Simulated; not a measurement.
# K3NiO2: a trial structure relaxed

Aim: relax K3NiO2 from this start, structure listed in a database for this formula (P4_2/mnm, No. 136), and see where it ends.

Program: an electronic-structure code. Level of theory: DFT PBE, scalar-relativistic, plane waves, PAW. These are calculated values, not measurements.

## Step 1: Starting point

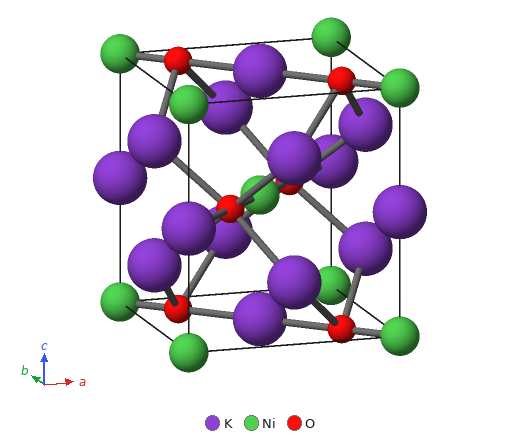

The starting structure, seen slightly off an axis (potassium purple, nickel green, oxygen red). Atoms on the faces are drawn again on the opposite ones.

Structure file:

```
CELL_PARAMETERS angstrom
6.11345 0.00000 0.00000
0.00000 6.11345 0.00000
0.00000 0.00000 7.04111
ATOMIC_POSITIONS crystal
K 0.00000 0.50000 0.25000
K 0.50000 0.00000 0.75000
K 0.00000 0.50000 0.75000
K 0.50000 0.00000 0.25000
K 0.00000 0.00000 0.50000
K 0.50000 0.50000 0.00000
Ni 0.50000 0.50000 0.50000
Ni 0.00000 0.00000 0.00000
O 0.70764 0.70764 0.50000
O 0.29236 0.29236 0.50000
O 0.79236 0.20764 0.00000
O 0.20764 0.79236 0.00000
```

## Step 2: Probe: one point at the start

The input, input.yaml:

```yaml
crystal:
  lattice:
    - [6.113448, 0.0, 0.0]
    - [0.0, 6.113448, 0.0]
    - [0.0, 0.0, 7.041111]
  atoms:
    - { symbol: K, position: [0.0, 0.5, 0.25] }
    - { symbol: K, position: [0.5, 0.0, 0.75] }
    - { symbol: K, position: [0.0, 0.5, 0.75] }
    - { symbol: K, position: [0.5, 0.0, 0.25] }
    - { symbol: K, position: [0.0, 0.0, 0.5] }
    - { symbol: K, position: [0.5, 0.5, 0.0] }
    - { symbol: Ni, position: [0.5, 0.5, 0.5], spin: 2.0 }
    - { symbol: Ni, position: [0.0, 0.0, 0.0], spin: 2.0 }
    - { symbol: O, position: [0.707637, 0.707637, 0.5] }
    - { symbol: O, position: [0.292363, 0.292363, 0.5] }
    - { symbol: O, position: [0.792363, 0.207637, 0.0] }
    - { symbol: O, position: [0.207637, 0.792363, 0.0] }
basis:
  ecutwfc: 420
kpoints:
  mp_grid: { grid: [4, 4, 4] }
hamiltonian:
  xc: pbe
scf:
  occupations: { method: gaussian, width: 0.1 }
  lower_state_search: "off"
output:
  forces: true
  stress: true
  eigenvalues: true
  populations: true
magnetization:
  spin_polarized: true
```

Command:

```bash
$ dft run input.yaml --threads 1 --pin off --max-ram 2560MiB --backend cpu --events-out ev --progress --plain --runs-dir out
```

The program printed (excerpt; [...] marks lines left out):

```text
[...]
SCF converged after 17 iterations
Magnetization: 2.0000 μB (58.0000 up, 56.0000 down)
Absolute magnetization: 2.3726 μB (∫|ρ↑−ρ↓|, with the PAW one-centre terms)
Spin contamination: 0.0161 ħ² per cell (⟨S²⟩ above its minimum at these occupations)
[...]
Free energy (F): -23178.171114 eV
[...]
E sigma→0 (E₀):  -23178.125634 eV
Entropy (-TS):   -0.090959 eV (-7.580 meV/atom)
Fermi energy:    6.379248 eV
[...]
--- Forces (eV/Å), atoms counted from 1 ---
  atom   1  K      0.00000000     0.00000000    -0.00000000
  atom   2  K      0.00000000     0.00000000     0.00000000
  atom   3  K      0.00000000     0.00000000     0.00000000
[...]
--- Stress (GPa, compression-positive) ---
       -0.984959       0.000000       0.000000
        0.000000      -0.984959       0.000000
        0.000000       0.000000       0.374118
  P = ⅓ Tr σ = -0.5319 GPa (-5.319 kbar)
--- Band table (eV; the first three rows and the last of 36) ---
[...]
--- Löwdin populations: 12 sites ---
  site symbol       q [e]    m [muB]
     0      K      8.2709    -0.0107
     1      K      8.2709    -0.0107
     2      K      8.2709    -0.0107
     3      K      8.2709    -0.0107
     4      K      8.2258    -0.0130
     5      K      8.2258    -0.0130
     6     Ni     17.5843     0.7438
     7     Ni     17.5843     0.7438
     8      O      7.0962     0.1565
     9      O      7.0962     0.1565
    10      O      7.0962     0.1565
    11      O      7.0962     0.1565
  spilling = 0.007994 (of n_electrons = 114.000000)
```

Wall time 89 s (1 thread of Arm Neoverse V1, shared host); peak memory 0.83 GiB.

Per atom:

| atom | moment in the atom's sphere (μB) | Löwdin electrons |
| --- | --- | --- |
| K1 | 0.00 | 8.27 |
| K2 | 0.00 | 8.27 |
| K3 | 0.00 | 8.27 |
| K4 | 0.00 | 8.27 |
| K5 | 0.00 | 8.23 |
| K6 | 0.00 | 8.23 |
| Ni7 | 0.74 | 17.58 |
| Ni8 | 0.74 | 17.58 |
| O9 | 0.11 | 7.10 |
| O10 | 0.11 | 7.10 |
| O11 | 0.11 | 7.10 |
| O12 | 0.11 | 7.10 |

The Löwdin counts miss 0.91 of the 114 electrons, which the atomic orbitals do not span, so they are no charges.

The probe gives pressure -0.5 GPa, largest force 0.63 eV/Å, gap on this mesh none (metal). With stress or forces this large, a rough relaxation on a coarse mesh goes ahead of the careful one.

[end of part 1 of 4]
